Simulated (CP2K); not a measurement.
# CH2F2 (SMILES FCF): r2SCAN/aug-cc-pVDZ

Aim: the energy change on altering one bond length of CH2F2 at r2SCAN/aug-cc-pVDZ, from 2 runs. 

The results are computed with CP2K 2026.2.

1 further run of the same task is left out (it didn't finish).

**What was measured.**

From NIST CCCBDB, for the gas: dipole moment 1.97 D.

The results are compared with them further down.

### 1 The structure to begin with

CH2F2: 5 atoms, total charge 0, spin state singlet. As SMILES, `FCF`. The shape is that of a PBE0-D4/def2-TZVP optimisation.

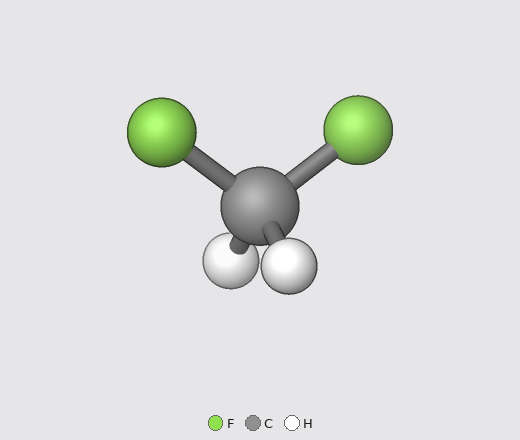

Viewed from a chosen angle; fluorine green, carbon grey, hydrogen white.

### 2 A single-point energy at r2SCAN/aug-cc-pVDZ

The input, molecule.inp:

```
&GLOBAL
   PROJECT molecule
   RUN_TYPE ENERGY
   PRINT_LEVEL MEDIUM
&END

&FORCE_EVAL
   METHOD QUICKSTEP
   &DFT
      BASIS_SET_FILE_NAME ./aug_cc_pvdz.basis
      POTENTIAL_FILE_NAME POTENTIAL
      CHARGE 0
      MULTIPLICITY 1
      &QS
         METHOD GAPW
         EPS_DEFAULT 1.0E-10
      &END
      &MGRID
         CUTOFF 280
         REL_CUTOFF 50
         NGRIDS 4
      &END
      &POISSON
         PERIODIC NONE
         POISSON_SOLVER WAVELET
      &END
      &SCF
         SCF_GUESS ATOMIC
         EPS_SCF 1.0E-06
         MAX_SCF 40
         &OT ON
            MINIMIZER DIIS
            PRECONDITIONER FULL_ALL
         &END
         &OUTER_SCF
            EPS_SCF 1.0E-06
            MAX_SCF 5
         &END
      &END
      &XC
         &XC_FUNCTIONAL
            &MGGA_X_R2SCAN
            &END
            &MGGA_C_R2SCAN
            &END
         &END
      &END
      &PRINT
         &MOMENTS
            PERIODIC F
            REFERENCE COM
            MAX_MOMENT 1
         &END
         &MO_CUBES
            NLUMO 1
            NHOMO -1
            WRITE_CUBE F
         &END
         &LOWDIN ON
         &END
         &HIRSHFELD OFF
         &END
         &MO_MOLDEN ON
            NDIGITS 8
            NLUMO 1
         &END
      &END
   &END
   &SUBSYS
      &CELL
         ABC [angstrom] 13.8 13.8 13.8
         PERIODIC NONE
      &END
      &COORD
         F     -1.073300     0.191200     0.698300
         C      0.010100    -0.016900    -0.082300
         F      1.090500    -0.179200     0.713200
         H     -0.142700    -0.932900    -0.659500
         H      0.165300     0.864200    -0.711100
      &END
      &TOPOLOGY
         &CENTER_COORDINATES
         &END
      &END
      &KIND F
         BASIS_SET aug-cc-pVDZ
         POTENTIAL ALL
         LEBEDEV_GRID 194
         RADIAL_GRID 100
      &END
      &KIND C
         BASIS_SET aug-cc-pVDZ
         POTENTIAL ALL
         LEBEDEV_GRID 194
         RADIAL_GRID 100
      &END
      &KIND H
         BASIS_SET aug-cc-pVDZ
         POTENTIAL ALL
         LEBEDEV_GRID 194
         RADIAL_GRID 100
      &END
   &END
&END
```

On the command line:

```
$ OMP_NUM_THREADS=1 cp2k.psmp -i molecule.inp > molecule.out 2>&1
```

The program printed:

```text
CP2K| version string:                                       CP2K version 2026.2
[...]
 GLOBAL| Method name                                                        CP2K
[...]
 GLOBAL| Run type                                                         ENERGY
[...]
 DFT| Spin restricted Kohn-Sham (RKS) calculation                            RKS
 DFT| Multiplicity                                                             1
[...]
 DFT| Charge                                                                   0
[...]
 FUNCTIONAL| MGGA_X_R2SCAN:
[...]
 FUNCTIONAL| MGGA_C_R2SCAN:
[...]
 QS| Method:                                                                GAPW
[...]
 QS| Density cutoff [a.u.]:                                                140.0
[...]
 QS| Relative density cutoff [a.u.]:                                        25.0
[...]
                             - Atoms:                                          5
[...]
                             - Spherical basis functions:                     87
[...]
 Number of electrons:                                                         26
[...]
     1 OT DIIS     0.15E+00    4.5     0.31405799      -228.5560992391 -2.29E+02
[...]
    32 OT DIIS     0.15E+00    3.9     0.00000076      -238.9083356787 -6.30E-10
  *** SCF run converged in    32 steps ***
[...]
  Overlap energy of the core charge distribution:               0.00000162747443
  Self energy of the core charge distribution:               -241.06047390638633
  Core Hamiltonian energy:                                    -15.74684885167619
  Hartree energy:                                              52.45055533654187
  Exchange-correlation energy:                                 -9.50911298935025
[...]
 WARNING : did not converge in ot_eigensolver
 number of iterations          299  exceeded maximum
 current gradient / target gradient   1.8469205686831653E-004  /    1.0000000000000001E-005
[...]
                     Mulliken Population Analysis
 #  Atom  Element  Kind  Atomic population                           Net charge
       1     F        1          9.391613                             -0.391613
       2     C        2          4.795284                              1.204716
       3     F        1          9.391634                             -0.391634
       4     H        3          1.210859                             -0.210859
       5     H        3          1.210610                             -0.210610
 # Total charge                             26.000000                  0.000000
[...]
  Dipole moment [Debye]
    X=  0.3460313E-02 Y= -0.5356194E-01 Z= -0.1842042E+01  Total=      1.8428241
[...]
 WARNING : did not converge in ot_eigensolver
 number of iterations          299  exceeded maximum
 current gradient / target gradient   1.8469601970136538E-004  /    1.0000000000000001E-005
[...]
 HOMO - LUMO gap [eV] :    8.802500
 ENERGY| Total FORCE_EVAL ( QS ) energy [hartree]           -238.908335678735597
[...]
```

It took 2.2 min on 1 thread of Arm Neoverse V1, shared host; peak memory 1.2 GiB.

### 3 The distorted shape at the same level

The input, job.inp:

```
&GLOBAL
    PROJECT_NAME job
    RUN_TYPE ENERGY
    PRINT_LEVEL MEDIUM
&END GLOBAL

&FORCE_EVAL
    METHOD Quickstep
    &DFT
        BASIS_SET_FILE_NAME ./aug_cc_pvdz.basis
        POTENTIAL_FILE_NAME POTENTIAL
        CHARGE 0
        MULTIPLICITY 1
        &QS
            METHOD GAPW
            EPS_DEFAULT 1.0E-10
        &END QS
        &MGRID
            CUTOFF 280
            REL_CUTOFF 50
            NGRIDS 4
        &END MGRID
        &POISSON
            PERIODIC NONE
            POISSON_SOLVER WAVELET
        &END POISSON
        ! self-consistent field
        &SCF
            SCF_GUESS ATOMIC
            EPS_SCF 1.0E-07
            MAX_SCF 40
            &OT ON
                MINIMIZER CG
                PRECONDITIONER FULL_SINGLE_INVERSE
            &END OT
            &OUTER_SCF
                EPS_SCF 1.0E-07
                MAX_SCF 10
            &END OUTER_SCF
        &END SCF
        ! exchange and correlation
        &XC
            &XC_FUNCTIONAL
                &MGGA_X_R2SCAN
                &END MGGA_X_R2SCAN
                &MGGA_C_R2SCAN
                &END MGGA_C_R2SCAN
            &END XC_FUNCTIONAL
        &END XC
        ! extra output
        &PRINT
            &MOMENTS
                PERIODIC F
                REFERENCE COM
                MAX_MOMENT 1
            &END MOMENTS
            &MO_CUBES
                NLUMO 3
                NHOMO -1
                WRITE_CUBE F
            &END MO_CUBES
            &LOWDIN ON
            &END LOWDIN
            &HIRSHFELD OFF
            &END HIRSHFELD
            &MO_MOLDEN ON
                NDIGITS 8
                NLUMO 3
            &END MO_MOLDEN
        &END PRINT
    &END DFT
    &SUBSYS
        ! box in angstrom
        &CELL
            ABC [angstrom] 14.5 14.5 14.5
            PERIODIC NONE
        &END CELL
        &COORD
            F     -1.259544    -0.866143     1.452876
            C     -0.176144    -1.074243     0.672276
            F      0.904256    -1.236543     1.467776
            H     -0.328944    -1.990243     0.095076
            H      0.165300     0.864200    -0.711100
        &END COORD
        &TOPOLOGY
            &CENTER_COORDINATES
            &END CENTER_COORDINATES
        &END TOPOLOGY
        &KIND F
            BASIS_SET aug-cc-pVDZ
            POTENTIAL ALL
            LEBEDEV_GRID 194
            RADIAL_GRID 100
        &END KIND
        &KIND C
            BASIS_SET aug-cc-pVDZ
            POTENTIAL ALL
            LEBEDEV_GRID 194
            RADIAL_GRID 100
        &END KIND
        &KIND H
            BASIS_SET aug-cc-pVDZ
            POTENTIAL ALL
            LEBEDEV_GRID 194
            RADIAL_GRID 100
        &END KIND
    &END SUBSYS
&END FORCE_EVAL
```

On the command line:

```
$ OMP_NUM_THREADS=1 cp2k.psmp job.inp > job.out
```

The program printed:

```text
CP2K| version string:                                       CP2K version 2026.2
[...]
 GLOBAL| Method name                                                        CP2K
[...]
 GLOBAL| Run type                                                         ENERGY
[...]
 DFT| Spin restricted Kohn-Sham (RKS) calculation                            RKS
 DFT| Multiplicity                                                             1
[...]
 DFT| Charge                                                                   0
[...]
 FUNCTIONAL| MGGA_X_R2SCAN:
[...]
 FUNCTIONAL| MGGA_C_R2SCAN:
[...]
 QS| Method:                                                                GAPW
[...]
 QS| Density cutoff [a.u.]:                                                140.0
[...]
 QS| Relative density cutoff [a.u.]:                                        25.0
[...]
                             - Atoms:                                          5
[...]
                             - Spherical basis functions:                     87
[...]
 Number of electrons:                                                         26
[...]
     1 OT CG       0.80E-01    4.8     0.65108226      -222.4942913961 -2.22E+02
[...]
    17 OT CG       0.45E-02    4.3     0.00000009      -238.7434880430 -8.53E-14
  *** SCF run converged in    17 steps ***
[...]
  Overlap energy of the core charge distribution:               0.00000082653952
  Self energy of the core charge distribution:               -241.06047390638633
  Core Hamiltonian energy:                                    -16.24887039146840
  Hartree energy:                                              52.94349802915554
  Exchange-correlation energy:                                 -9.28785945192718
[...]
                     Mulliken Population Analysis
 #  Atom  Element  Kind  Atomic population                           Net charge
       1     F        1          9.313189                             -0.313189
       2     C        2          5.194761                              0.805239
       3     F        1          9.313202                             -0.313202
       4     H        3          1.144222                             -0.144222
       5     H        3          1.034627                             -0.034627
 # Total charge                             26.000000                 -0.000000
[...]
  Dipole moment [Debye]
    X= -0.2480780E+00 Y= -0.1466981E+01 Z= -0.4507632E+00  Total=      1.5545947
[...]
 HOMO - LUMO gap [eV] :    2.392817
 ENERGY| Total FORCE_EVAL ( QS ) energy [hartree]           -238.743488042986058
[...]
```

It took 16 min on 1 thread of Arm Neoverse V1, shared host; peak memory 1.4 GiB.

### 4 What came out

Level: r2SCAN/aug-cc-pVDZ.

```
                                                         quantity          value
                                        first shape: total energy  -238.90834 Eh
                                       first shape: dipole moment         1.84 D
                                         first shape: HOMO energy       -8.51 eV
                                         first shape: LUMO energy        0.30 eV
                                       first shape: HOMO–LUMO gap        8.80 eV
                                    distorted shape: total energy  -238.74349 Eh
                                   distorted shape: dipole moment         1.55 D
                                     distorted shape: HOMO energy       -6.80 eV
                                     distorted shape: LUMO energy       -4.41 eV
                                   distorted shape: HOMO–LUMO gap        2.39 eV
energy change with the C2–H5 bond stretched from 1.094 to 2.406 Å       4.486 eV
```

In words: One bond (distorted shape) is far stretched, which a spin-restricted single reference describes badly; a broken-symmetry solution may lie lower. With the C2–H5 bond stretched from 1.094 to 2.406 Å the energy rises by 4.49 eV (103 kcal/mol). The first shape isn't relaxed at this level, so the change isn't measured from a minimum. A restricted reference can't describe the breaking bond well at this length. The measured dipole moment is 1.97 D (NIST CCCBDB); the computed value is 0.13 D (6 %) too low.
